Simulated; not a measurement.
# ZnS (F-43m) under uniaxial strain along [001], part 3 of 3

Aim: how do the optical modes of ZnS (F-43m) shift and split under this strain?

DFT LDA, scalar-relativistic, plane waves, PAW; PAW set soft_1.

So far, mean high-frequency dielectric constant: step 4 (modes at rest) 6.18; step 6 (strain 4 %) 6.20.

The database entry behind the starting cell differs from later determinations by our own check (about 0.1 % short), so it need not match the best structure at ambient conditions.

## (8) Zone-centre modes of the member: uniaxial strain of -4 % along [001]

The zone-centre modes follow for uniaxial strain of -4 % along [001], with the response to a field.

Input file input.yaml:

```yaml
crystal:
  lattice:
    - [0.0, 2.689765445, 2.5424234629]
    - [2.689765445, 0.0, 2.5424234629]
    - [2.689765445, 2.689765445, 0.0]
  atoms:
    - { symbol: S, position: [0.0, 0.0, 0.0] }
    - { symbol: Zn, position: [0.75, 0.75, 0.75] }
kpoints:
  mp_grid: { grid: [12, 12, 12] }
hamiltonian:
  xc: lda
  pseudopotentials: { kind: paw, paw: { folder: soft_1 }, xc_functional: pbe }
scf:
  occupations: { method: fixed }
output:
  eigenvalues: true
phonons:
  method: dfpt
  dielectric: true
  rigid_motions: translations
```

Run with:

```console
dft run input.yaml --threads 4 --pin off --max-ram 10240MiB --backend cpu --events-out ev --progress --plain --runs-dir out
```

Numbers of over 12 decimals in the logs are rounded to 6 here.

Log:

```text
[...]
Crystal: 2 atoms, lattice volume = 36.788 Å³
Basis set: ecut = 420 eV, 717 PW (Γ), exchange–correlation on 54×54×54 points (8 copies of the dense FFT grid, shifted against one another)
Bands: 13, of which v1, the nominal top of the filled ones, is band 9 counted from 1 (8 counted from 0)
Symmetry: 8 space group operations
k-points: 868 of 1728 (irreducible under 1 space group operation, time reversal used)
[...]
optical modes at Γ + LO–TO along q̂ = [1.0000, 0.0000, 0.0000]:
      ω (cm⁻¹)  modes    IR ((D/Å)²/amu)
[...]
optical modes at Γ + LO–TO along q̂ = [0.0000, 1.0000, 0.0000]:
      ω (cm⁻¹)  modes    IR ((D/Å)²/amu)
[...]
297.23      1             4.0277
        354.35      1             4.0277
  optical modes at Γ + LO–TO along q̂ = [0.0000, 0.0000, 1.0000]:
      ω (cm⁻¹)  modes    IR ((D/Å)²/amu)
        297.23      2             8.0555
        341.47      1             3.4637
[key lines of the parts left out:]
SCF converged after 9 iterations
Free energy (F): -4117.431572 eV
Fermi energy:    6.555562 eV
```

Wall time 1.9 min (4 threads of Arm Neoverse V1, shared host); peak memory 1.7 GiB.

Numbers from this step:

* sum-rule residual before enforcement: 3.31e-4 eV/Å²
* miss of the charge sum rule: 1.79e-4 e
* estimated error of the dielectric tensor: 0.01639
* estimated error of the Born charges: 0.01267 e
* highest optical mode at the zone centre (no LO-TO term): 297.2 cm⁻¹
* lowest optical zone-centre mode: 288.7 cm⁻¹
* mean high-frequency dielectric constant: 6.197
* largest Born charge (third of the trace): -1.891 e
* mean static dielectric constant: 8.762
* top of the zone-centre spectrum with the field: 354.4 cm⁻¹

Without the LO-TO term. Patterns of degenerate modes are one choice out of their space. The modes at Γ (shares of kinetic energy by element, %):

| mode | frequency (cm⁻¹) | symmetry | S % | Zn % |
| --- | --- | --- | --- | --- |
| 1 | 0.0 | acoustic | 33 | 67 |
| 2 | 0.0 | acoustic | 33 | 67 |
| 3 | 0.0 | acoustic | 33 | 67 |
| 4 | 288.7 | B2 | 67 | 33 |
| 5 | 297.2 | E | 67 | 33 |
| 6 | 297.2 | E | 67 | 33 |

Transverse modes. Lines of the infrared spectrum (strongest = 100):

| position (cm⁻¹) | label | relative intensity |
| --- | --- | --- |
| 289 | B2 | 43 |
| 297 | E | 100 |

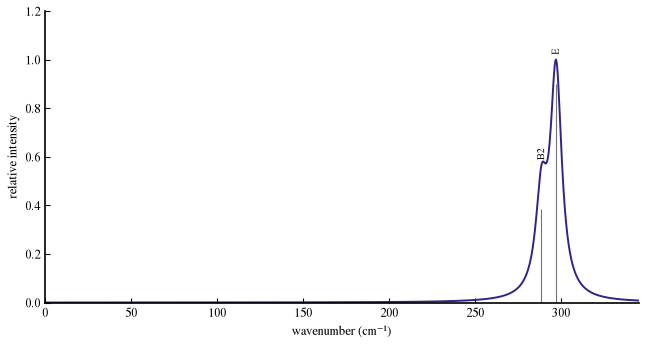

The infrared spectrum, broadened with Lorentzians of width 8 cm⁻¹; bars mark the lines.

Without the LO-TO term the lowest optical mode is real, 289 cm⁻¹, and the highest lies at 297.2 cm⁻¹.

## (9) All members side by side

The members are set side by side, also those not shown above.

Stress is positive in compression; energies are extrapolated to zero smearing, and E0 is that at rest; the axis is the direction of the strain; the edges not held and the atoms are relaxed in each cell. State of the crystal along the series:

| strain (%) | stress along the axis (GPa) | free strain along [100] (%) | free strain along [010] (%) | E - E0 (meV/atom) | gap on mesh (eV) | ε∞ along the axis | ε∞ across the axis, mean | ε0 along the axis | ε0 across the axis, mean | largest Born charge in size, a third of the trace (e) | top mode with the field, highest of q along x, y and z (cm⁻¹) |
| --- | --- | --- | --- | --- | --- | --- | --- | --- | --- | --- | --- |
| -4 | 2.268 | 1.563 | 1.563 | 5.539 | 2.031 | 6.041 | 6.275 | 8.45 | 8.918 | 1.891 | 354.4 |
| -3 | 1.746 | 1.162 | 1.162 | 3.149 | 2.052 | 6.07 | 6.245 | 8.525 | 8.876 | 1.891 | 352.7 |
| -2 | 1.194 | 0.7662 | 0.7662 | 1.412 | 2.074 | 6.102 | 6.219 | 8.608 | 8.842 | 1.893 | 350.9 |
| -1 | 0.6128 | 0.377 | 0.377 | 0.3529 | 2.097 | 6.137 | 6.195 | 8.699 | 8.816 | 1.895 | 349.1 |
| 0 | -0.005863 | 0 | 0 | 0 | 2.119 | 6.175 | 6.175 | 8.8 | 8.8 | 1.898 | 347.1 |
| 1 | -0.6381 | -0.3812 | -0.3812 | 0.3651 | 2.091 | 6.217 | 6.158 | 8.908 | 8.79 | 1.902 | 348.2 |
| 2 | -1.305 | -0.7502 | -0.7502 | 1.478 | 2.06 | 6.261 | 6.144 | 9.026 | 8.789 | 1.907 | 349.1 |
| 3 | -2 | -1.112 | -1.112 | 3.359 | 2.027 | 6.309 | 6.134 | 9.153 | 8.796 | 1.912 | 349.8 |
| 4 | -2.72 | -1.467 | -1.467 | 6.024 | 1.993 | 6.36 | 6.127 | 9.29 | 8.812 | 1.918 | 350.4 |

Without the LO-TO term; optical modes are counted from below at rest and tracked from member to member by their patterns, and modes that stay within 0.3 cm⁻¹ of each other stand once; labels, where given, are those at rest; the edges not held and the atoms are relaxed in each cell. Optical modes along the series:

| strain (%) | optical mode 1 T2, doublet (cm⁻¹) | optical mode 2 T2, singlet (cm⁻¹) |
| --- | --- | --- |
| -4 | 297.2 | 288.7 |
| -3 | 295.8 | 289.5 |
| -2 | 294.3 | 290.1 |
| -1 | 292.6 | 290.5 |
| 0 | 290.7 | 290.7 |
| 1 | 288.8 | 290.9 |
| 2 | 286.7 | 290.7 |
| 3 | 284.5 | 290.4 |
| 4 | 282.1 | 289.9 |

Value and slope at zero strain of a cubic (a lower polynomial where under five rows exist) through the rows within 2 % of rest. Slopes at rest:

| mode | frequency (cm⁻¹) | shift per percent of strain (cm⁻¹) | shift per GPa of compressive stress (cm⁻¹) |
| --- | --- | --- | --- |
| optical mode 1 T2, doublet | 290.7 | -1.91 | 3.05 |
| optical mode 2 T2, singlet | 290.8 | 0.16 | -0.26 |

## (10) Outcome

```yaml
members: 9
highest_optical_mode_at_the_zone_centre_no_lo_to_term_at_rest: 290.7 cm⁻¹
young_s_modulus_along_001: 62.6 GPa
optical_mode_1_t2_doublet_shift_per_percent: -1.91 cm⁻¹
optical_mode_2_t2_singlet_shift_per_percent: 0.16 cm⁻¹
```

In words: The stress changes by 0.63 GPa for each percent, a Young’s modulus of 63 GPa along [001]. For each percent the free edge responds with -0.38 %. The strain lowers the symmetry: the level at 290.7 cm⁻¹ splits, into 297.2 and 288.7 cm⁻¹ at -4 %. Within 2 % of rest optical mode 2 T2, singlet bends away from a straight line, so a single slope holds only near rest. The fastest shift in the table of slopes is -1.9 cm⁻¹ for each percent (optical mode 1 T2, doublet), or 3.0 cm⁻¹ for each GPa of compressive stress. For small strain, the measured shift of a line that Raman or infrared light can see, divided by its slope, estimates the stress, if the state of stress is of this kind. For infrared-active modes these slopes hold for the transverse lines; longitudinal ones carry the field and shift otherwise. These are harmonic frequencies at zero temperature: anharmonic shifts, linewidths and thermal expansion are left out. The PAW files were made for PBE; the program adapts parts of them to the functional of the run, but their partial waves stay those of PBE, an approximation that was not tested in this session. Only the zone centre was solved, so an instability at another wavevector cannot show here.

[Logs are printed without paths, hosts, clocks, repeated set-up lines and the standing remarks that a program may print on its own settings, such as how far it seeks lower states.]

[Hosts, paths, dates, database ids (printed as entryN), source tags and the programs' standing remarks are cut or masked in the printed files.]
